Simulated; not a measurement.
# How the atoms of LaRhSi₃ vibrate

LaRhSi₃, tetragonal, space group I4mm (No. 107); a = 4.215 Å and c = 9.734 Å. The arrows show how the atoms move in three of the vibrations at the zone centre; half a period later all arrows turn round. Modes computed with LDA by linear response (a plane-wave cutoff of 420 eV and 16 × 16 × 16 k-points), at the computed lattice constants.

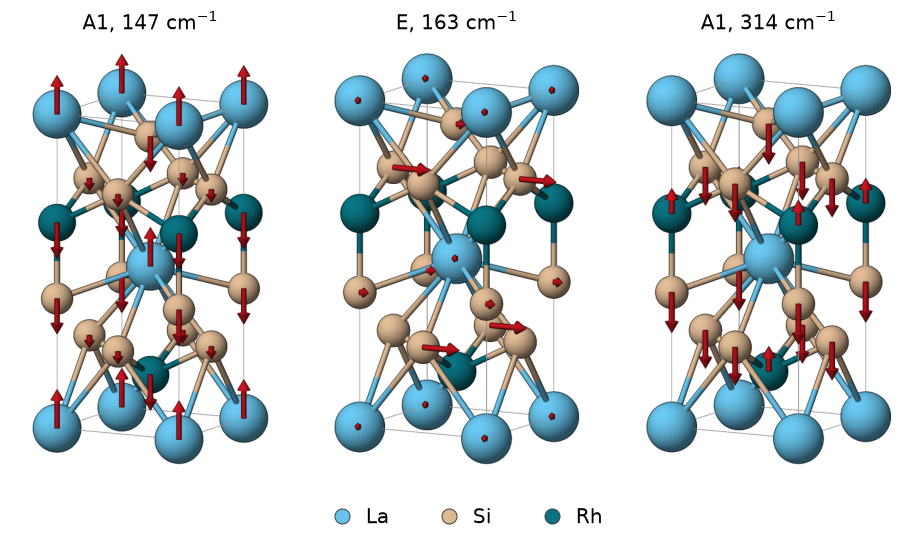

The A1 mode at 147 cm⁻¹: La has 54 % of the kinetic energy. The E mode at 163 cm⁻¹ is twofold, so the motion can also point elsewhere; in it Si has 86 % of the kinetic energy. The A1 mode at 314 cm⁻¹: Si has 65 % of the kinetic energy.

Run time: 17 min on 4 threads of Intel Xeon at 2.50GHz (Skylake/Cascade Lake), shared host (DFPT phonons, LDA, LaSi3Rh, 5 atoms, k-mesh 16×16×16, cutoff 420 eV).
